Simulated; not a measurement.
# RaF₂: electron bands

RaF₂, cubic, space group Fm3̄m (No. 225), a = 6.368 Å. These bands were computed with PBEsol (a plane-wave cutoff of 540 eV and 6 × 6 × 6 k-points). Dots are the computed points. Zero is the top of the valence band.

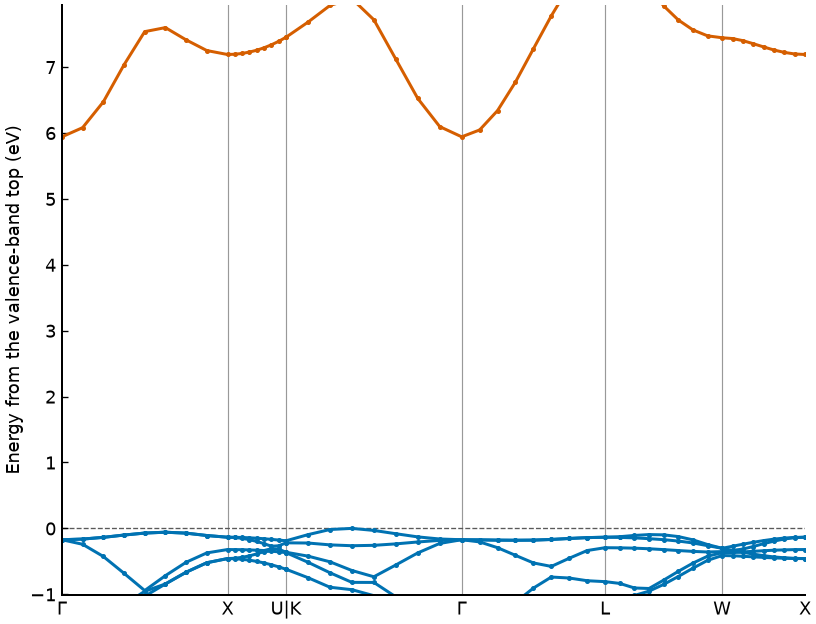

On the lines shown, the highest filled state is between K and Γ (about 38 % of the way from K), the lowest empty one at Γ. The gap between them is 5.94 eV and indirect; the smallest vertical gap is 6.11 eV, at Γ. PBEsol as a rule gives too small a gap, so the measured one is probably larger.

Run times and hardware (PBEsol, RaF2, 3 atoms, k-mesh 6×6×6, cutoff 540 eV), all on 4 threads of Arm Neoverse V1, shared host:

| run | dense mesh | wall time |
| --- | --- | --- |
| SCF | – | 1.3 s |
| SCF, dense-mesh levels and bands, from a saved state | 16×16×16 | 4.6 s |
